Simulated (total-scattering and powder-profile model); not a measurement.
# CrAgS₂: the same G(r) from short and from long data

CrAgS₂, triclinic, space group P1 (No. 1); a = 3.540 Å, b = 6.035 Å, c = 7.174 Å, α = 73.4°, β = 89.9° and γ = 90.0° (computed by DFT). G(r) was computed from the structure for neutrons, with the data cut at Q = 8, 25 and 35 Å⁻¹.

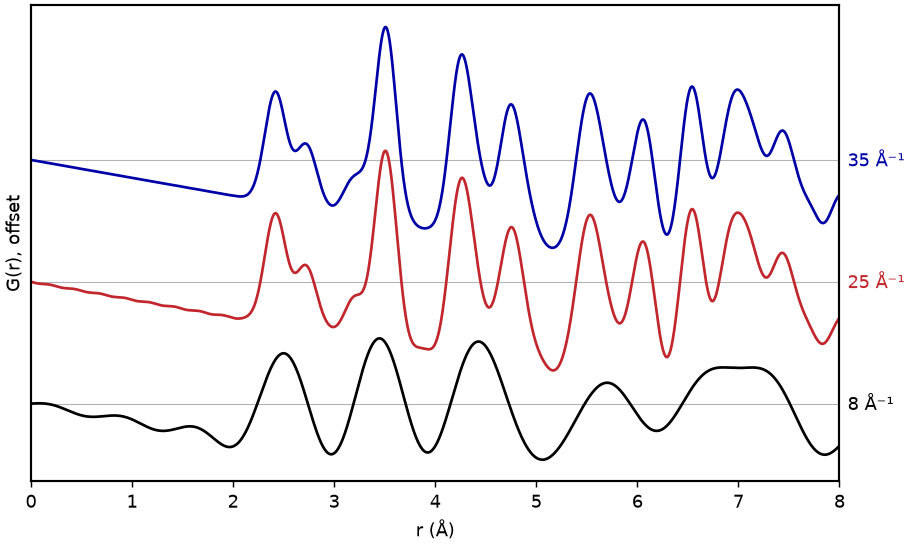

Two distances can be told apart only if they differ by about π/Q_max, which is 0.39 Å at 8 Å⁻¹ and 0.09 Å at 35 Å⁻¹. Cr–S at 2.41 Å and Ag–S at 2.73 Å, two peaks with the longest range of data, run together with the shortest. Thermal motion sets another limit: the pairs at the first distance alone give a peak about 0.24 Å wide, however far the data go. The cut also leaves ripples around every peak, with a period of about 2π/Q_max, 0.79 Å in the lowest curve. They are no distances, though they look like small peaks. Whether CrAgS₂ takes this structure at room conditions isn't tested here.
